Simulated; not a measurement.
## Run report: HfH$_{2}$ClF$_{3}$, geometry relaxation (part 1 of 2)

- system: HfH$_{2}$ClF$_{3}$
- method: RKS PBE0-D4/def2-TZVP

The geometry is a transition state displaced along its imaginary mode. The reaction was set up to form Hf1–H7 and Cl2–H6 and to break Hf1–Cl2 and H6–H7 (atoms counted from 1 in the order of the input); sticks are drawn by distance alone. Figures and captions count atoms from 1; the log counts them from 0 in places.

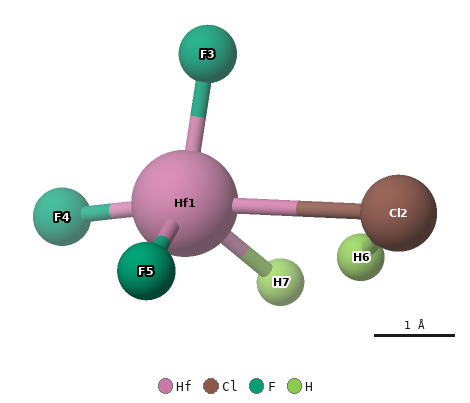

*The input geometry (ball-and-stick view, seen at a tilt; atoms are numbered from 1 in the order of the input). Sticks mark near contacts.*

Bond lengths as drawn: Cl–H 1.30 Å, Cl–Hf 2.86 Å, F–Hf 1.88 to 1.91 Å and H–Hf 1.90 Å.

The input
```yaml
crystal:
  periodic: [false, false, false]
  atoms:
    - {symbol: Hf, position_ang: [-0.463770, 0.118376, -0.427151]}
    - {symbol: Cl, position_ang: [2.090675, -0.289715, 0.785541]}
    - {symbol: F, position_ang: [0.103711, -1.282618, -1.588010]}
    - {symbol: F, position_ang: [-2.316578, 0.218395, -0.729045]}
    - {symbol: F, position_ang: [0.143137, 1.870182, -0.840045]}
    - {symbol: H, position_ang: [0.929189, -0.347486, 1.371836]}
    - {symbol: H, position_ang: [-0.486365, -0.287334, 1.426975]}
basis:
  gaussian: {orbitals: def2-TZVP}
hamiltonian: {xc: pbe0, dispersion: d4}
relax: {f_tol: 0.005, max_steps: 200}
```

Run as:
```bash
dft run in.yaml --threads 8 --pin off --events-out ev --progress --plain --max-ram 19148MiB
```

What the program printed
```
Functional definition: PBE0
  name "PBE0"
  cite "Adamo & Barone, J. Chem. Phys. 110, 6158 (1999) doi:10.1063/1.478522"
  cite "Perdew, Burke & Ernzerhof, Phys. Rev. Lett. 77, 3865 (1996) doi:10.1103/PhysRevLett.77.3865"
  parent pbe
  parameter a = 0.25
  parameter kappa = 0.804
  parameter beta = 0.06672455060314922
  exchange = (1 - a)*pbe_x(kappa = kappa, mu = beta*pi^2/3) + a*exact_x
  correlation = pbe_c(beta = beta)
1217 factors; their error is unknown
mean field evaluation 1: about -22005.0654 eV, gradient 6.5e1 eV
mean field evaluation 2: about -21979.1803 eV, gradient 1.5e2 eV
mean field evaluation 4: about -22011.1847 eV, gradient 3.2e0 eV
mean field evaluation 8: about -22011.2084 eV, gradient 1.5e-1 eV
mean field evaluation 16: about -22011.2894 eV, gradient 3.7e-4 eV
mean field -22011.28944539 eV, -808.8999673303 hartree, gradient 3.8e-5 eV, S^2 0.000000; 0 other end points of the search recorded, 0 dependent functions left out
the calculation of the forces begins
reference -22011.28948151 eV, -808.8999686577 hartree; 29, 29 occupied and 153, 153 virtual orbitals, 1217 factors
relax step   1: F+E_penalty+E_count = -22011.40472840 eV  Δ(F+E_penalty+E_count) = +0.000e0 eV  max|allowed force component| = 1.111e0 eV/Å  Δτ_max = 0.0000 Å  (28 SCF iters, accepted)
these checks for a lower state are left out or cut short: starts, cluster_reference, orbital_swaps, neighbouring_geometries, increment
1217 factors; their error is unknown
mean field -22011.31814814 eV, -808.9010221370 hartree, gradient 1.5e-5 eV, S^2 0.000000; 0 other end points of the search recorded, 0 dependent functions left out
[... from here on the field's lines of each further geometry are left out, up to the last ...]
relax step   2: F+E_penalty+E_count = -22011.43304151 eV  Δ(F+E_penalty+E_count) = -2.831e-2 eV  max|allowed force component| = 4.217e-1 eV/Å  Δτ_max = 0.1963 Å  (34 SCF iters, accepted)
relax step   3: F+E_penalty+E_count = -22011.44616776 eV  Δ(F+E_penalty+E_count) = -1.313e-2 eV  max|allowed force component| = 2.489e-1 eV/Å  Δτ_max = 0.1149 Å  (30 SCF iters, accepted)
relax step   4: F+E_penalty+E_count = -22011.45689466 eV  Δ(F+E_penalty+E_count) = -1.073e-2 eV  max|allowed force component| = 1.732e-1 eV/Å  Δτ_max = 0.0448 Å  (30 SCF iters, accepted)
relax step   5: F+E_penalty+E_count = -22011.45962868 eV  Δ(F+E_penalty+E_count) = -2.734e-3 eV  max|allowed force component| = 2.711e-1 eV/Å  Δτ_max = 0.0231 Å  (30 SCF iters, accepted)
relax step   6: F+E_penalty+E_count = -22011.46777526 eV  Δ(F+E_penalty+E_count) = -8.147e-3 eV  max|allowed force component| = 4.249e-1 eV/Å  Δτ_max = 0.0714 Å  (30 SCF iters, accepted)
relax step   7: F+E_penalty+E_count = -22011.48783571 eV  Δ(F+E_penalty+E_count) = -2.006e-2 eV  max|allowed force component| = 5.182e-1 eV/Å  Δτ_max = 0.0976 Å  (36 SCF iters, accepted)
relax step   8: F+E_penalty+E_count = -22011.57012618 eV  Δ(F+E_penalty+E_count) = -8.229e-2 eV  max|allowed force component| = 9.894e-1 eV/Å  Δτ_max = 0.1948 Å  (34 SCF iters, accepted)
relax step   9: F+E_penalty+E_count = -22011.91669184 eV  Δ(F+E_penalty+E_count) = -3.466e-1 eV  max|allowed force component| = 2.279e0 eV/Å  Δτ_max = 0.1962 Å  (34 SCF iters, accepted)
relax step  10: F+E_penalty+E_count = -22012.43827850 eV  Δ(F+E_penalty+E_count) = -5.216e-1 eV  max|allowed force component| = 1.129e0 eV/Å  Δτ_max = 0.1958 Å  (33 SCF iters, accepted)
relax step  11: F+E_penalty+E_count = -22012.72826749 eV  Δ(F+E_penalty+E_count) = -2.900e-1 eV  max|allowed force component| = 1.114e0 eV/Å  Δτ_max = 0.1961 Å  (34 SCF iters, accepted)
relax step  12: F+E_penalty+E_count = -22012.78082990 eV  Δ(F+E_penalty+E_count) = -5.256e-2 eV  max|allowed force component| = 1.768e0 eV/Å  Δτ_max = 0.1951 Å  (35 SCF iters, accepted)
relax step  13: F+E_penalty+E_count = -22012.91262446 eV  Δ(F+E_penalty+E_count) = -1.318e-1 eV  max|allowed force component| = 4.940e-1 eV/Å  Δτ_max = 0.2000 Å  (34 SCF iters, accepted)
relax step  14: F+E_penalty+E_count = -22012.95484174 eV  Δ(F+E_penalty+E_count) = -4.222e-2 eV  max|allowed force component| = 7.621e-1 eV/Å  Δτ_max = 0.1820 Å  (34 SCF iters, accepted)
relax step  15: F+E_penalty+E_count = -22013.00861703 eV  Δ(F+E_penalty+E_count) = -5.378e-2 eV  max|allowed force component| = 7.907e-1 eV/Å  Δτ_max = 0.1911 Å  (35 SCF iters, accepted)
relax step  16: F+E_penalty+E_count = -22013.08203451 eV  Δ(F+E_penalty+E_count) = -7.342e-2 eV  max|allowed force component| = 3.225e-1 eV/Å  Δτ_max = 0.1995 Å  (36 SCF iters, accepted)
relax step  17: F+E_penalty+E_count = -22013.12835836 eV  Δ(F+E_penalty+E_count) = -4.632e-2 eV  max|allowed force component| = 1.184e-1 eV/Å  Δτ_max = 0.1966 Å  (35 SCF iters, accepted)
relax step  18: F+E_penalty+E_count = -22013.13783600 eV  Δ(F+E_penalty+E_count) = -9.478e-3 eV  max|allowed force component| = 1.852e-1 eV/Å  Δτ_max = 0.1939 Å  (30 SCF iters, accepted)
relax step  19: F+E_penalty+E_count = -22013.14054602 eV  Δ(F+E_penalty+E_count) = -2.710e-3 eV  max|allowed force component| = 1.356e-1 eV/Å  Δτ_max = 0.0400 Å  (29 SCF iters, accepted)
relax step  20: F+E_penalty+E_count = -22013.14177811 eV  Δ(F+E_penalty+E_count) = -1.232e-3 eV  max|allowed force component| = 6.405e-2 eV/Å  Δτ_max = 0.0423 Å  (29 SCF iters, accepted)
relax step  21: F+E_penalty+E_count = -22013.14191699 eV  Δ(F+E_penalty+E_count) = -1.389e-4 eV  max|allowed force component| = 1.527e-2 eV/Å  Δτ_max = 0.0195 Å  (30 SCF iters, accepted)
relax step  22: F+E_penalty+E_count = -22013.14198544 eV  Δ(F+E_penalty+E_count) = -6.846e-5 eV  max|allowed force component| = 4.952e-3 eV/Å  Δτ_max = 0.0121 Å  (32 SCF iters, accepted)
relax step  23: F+E_penalty+E_count = -22013.14202826 eV  Δ(F+E_penalty+E_count) = -4.282e-5 eV  max|allowed force component| = 1.383e-2 eV/Å  Δτ_max = 0.0138 Å  (31 SCF iters, accepted)
relax step  24: F+E_penalty+E_count = -22013.14207304 eV  Δ(F+E_penalty+E_count) = -4.477e-5 eV  max|allowed force component| = 2.318e-2 eV/Å  Δτ_max = 0.0141 Å  (31 SCF iters, accepted)
relax step  25: F+E_penalty+E_count = -22013.14214475 eV  Δ(F+E_penalty+E_count) = -7.172e-5 eV  max|allowed force component| = 3.542e-2 eV/Å  Δτ_max = 0.0208 Å  (30 SCF iters, accepted)
relax step  26: F+E_penalty+E_count = -22013.14224041 eV  Δ(F+E_penalty+E_count) = -9.566e-5 eV  max|allowed force component| = 4.703e-2 eV/Å  Δτ_max = 0.0270 Å  (29 SCF iters, accepted)
relax step  27: F+E_penalty+E_count = -22013.14232825 eV  Δ(F+E_penalty+E_count) = -8.784e-5 eV  max|allowed force component| = 7.677e-2 eV/Å  Δτ_max = 0.0496 Å  (29 SCF iters, accepted)
relax step  28: F+E_penalty+E_count = -22013.14240350 eV  Δ(F+E_penalty+E_count) = -7.525e-5 eV  max|allowed force component| = 7.062e-2 eV/Å  Δτ_max = 0.0220 Å  (29 SCF iters, accepted)
relax step  29: F+E_penalty+E_count = -22013.14259766 eV  Δ(F+E_penalty+E_count) = -1.942e-4 eV  max|allowed force component| = 4.987e-2 eV/Å  Δτ_max = 0.0132 Å  (31 SCF iters, accepted)
relax step  30: F+E_penalty+E_count = -22013.14279685 eV  Δ(F+E_penalty+E_count) = -1.992e-4 eV  max|allowed force component| = 3.876e-2 eV/Å  Δτ_max = 0.0277 Å  (29 SCF iters, accepted)
relax step  31: F+E_penalty+E_count = -22013.14290331 eV  Δ(F+E_penalty+E_count) = -1.065e-4 eV  max|allowed force component| = 1.051e-1 eV/Å  Δτ_max = 0.1163 Å  (34 SCF iters, accepted)
relax step  32: F+E_penalty+E_count = -22013.14346176 eV  Δ(F+E_penalty+E_count) = -5.585e-4 eV  max|allowed force component| = 5.738e-2 eV/Å  Δτ_max = 0.0174 Å  (29 SCF iters, accepted)
relax step  33: F+E_penalty+E_count = -22013.14392245 eV  Δ(F+E_penalty+E_count) = -4.607e-4 eV  max|allowed force component| = 4.563e-2 eV/Å  Δτ_max = 0.0361 Å  (29 SCF iters, accepted)
relax step  34: F+E_penalty+E_count = -22013.14442691 eV  Δ(F+E_penalty+E_count) = -5.045e-4 eV  max|allowed force component| = 1.870e-1 eV/Å  Δτ_max = 0.1994 Å  (33 SCF iters, accepted)
relax step  35: F+E_penalty+E_count = -22013.14584163 eV  Δ(F+E_penalty+E_count) = -1.415e-3 eV  max|allowed force component| = 1.193e-1 eV/Å  Δτ_max = 0.0207 Å  (30 SCF iters, accepted)
relax step  36: F+E_penalty+E_count = -22013.14748630 eV  Δ(F+E_penalty+E_count) = -1.645e-3 eV  max|allowed force component| = 8.434e-3 eV/Å  Δτ_max = 0.0509 Å  (29 SCF iters, accepted)
relax step  37: F+E_penalty+E_count = -22013.15050962 eV  Δ(F+E_penalty+E_count) = -3.023e-3 eV  max|allowed force component| = 1.378e-1 eV/Å  Δτ_max = 0.1976 Å  (34 SCF iters, accepted)
relax step  38: F+E_penalty+E_count = -22013.15262789 eV  Δ(F+E_penalty+E_count) = -2.118e-3 eV  max|allowed force component| = 2.987e-1 eV/Å  Δτ_max = 0.1957 Å  (34 SCF iters, accepted)
relax step  39: F+E_penalty+E_count = -22013.15883239 eV  Δ(F+E_penalty+E_count) = -6.205e-3 eV  max|allowed force component| = 2.058e-1 eV/Å  Δτ_max = 0.0813 Å  (29 SCF iters, accepted)
relax step  40: F+E_penalty+E_count = -22013.16869804 eV  Δ(F+E_penalty+E_count) = -9.866e-3 eV  max|allowed force component| = 6.278e-2 eV/Å  Δτ_max = 0.1951 Å  (34 SCF iters, accepted)
relax step  41: F+E_penalty+E_count = -22013.17061986 eV  Δ(F+E_penalty+E_count) = -1.922e-3 eV  max|allowed force component| = 1.343e-1 eV/Å  Δτ_max = 0.1967 Å  (33 SCF iters, accepted)
relax step  42: F+E_penalty+E_count = -22013.16100840 eV  Δ(F+E_penalty+E_count) = +9.611e-3 eV  max|allowed force component| = 2.252e-1 eV/Å  Δτ_max = 0.1923 Å  (35 SCF iters, rejected (line search))
relax step  43: F+E_penalty+E_count = -22013.17419547 eV  Δ(F+E_penalty+E_count) = -3.576e-3 eV  max|allowed force component| = 8.022e-2 eV/Å  Δτ_max = 0.0923 Å  (36 SCF iters, accepted)
relax step  44: F+E_penalty+E_count = -22013.17591325 eV  Δ(F+E_penalty+E_count) = -1.718e-3 eV  max|allowed force component| = 2.245e-2 eV/Å  Δτ_max = 0.0344 Å  (29 SCF iters, accepted)
relax step  45: F+E_penalty+E_count = -22013.17616569 eV  Δ(F+E_penalty+E_count) = -2.524e-4 eV  max|allowed force component| = 6.499e-3 eV/Å  Δτ_max = 0.0323 Å  (30 SCF iters, accepted)
relax step  46: F+E_penalty+E_count = -22013.17621944 eV  Δ(F+E_penalty+E_count) = -5.375e-5 eV  max|allowed force component| = 3.748e-3 eV/Å  Δτ_max = 0.0105 Å  (30 SCF iters, accepted)
relax step  47: F+E_penalty+E_count = -22013.17624027 eV  Δ(F+E_penalty+E_count) = -2.083e-5 eV  max|allowed force component| = 2.896e-3 eV/Å  Δτ_max = 0.0051 Å  (32 SCF iters, accepted)
relax step  48: F+E_penalty+E_count = -22013.17627412 eV  Δ(F+E_penalty+E_count) = -3.385e-5 eV  max|allowed force component| = 9.557e-3 eV/Å  Δτ_max = 0.0107 Å  (32 SCF iters, accepted)
the calculation of the forces begins
reference -22013.06546524 eV, -808.9652348558 hartree; 29, 29 occupied and 153, 153 virtual orbitals, 1217 factors
relax step  49: F+E_penalty+E_count = -22013.17637498 eV  Δ(F+E_penalty+E_count) = -1.009e-4 eV  max|allowed force component| = 2.637e-3 eV/Å  Δτ_max = 0.0247 Å  (32 SCF iters, accepted)
1217 factors; their error is unknown
mean field evaluation 384: about -22013.0654 eV, gradient 2.0e-1 eV
```

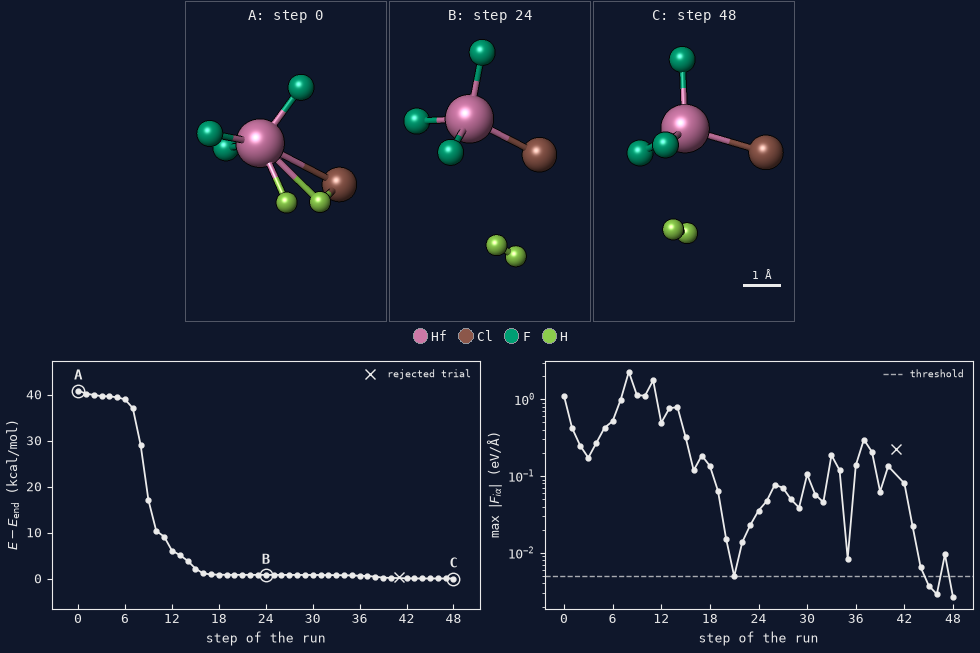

*Frames of the relaxation (ball-and-stick view, seen at a tilt) above the curves, on which the letters mark them (the first geometry is step 0 here and step 1 in the log).*

The PBE0-D4/def2-TZVP run behind this (7 atoms in its input) needed 30 s of wall time on 8 threads of AMD EPYC 9R45. The host was shared, so the time is rough. The program was a development build.
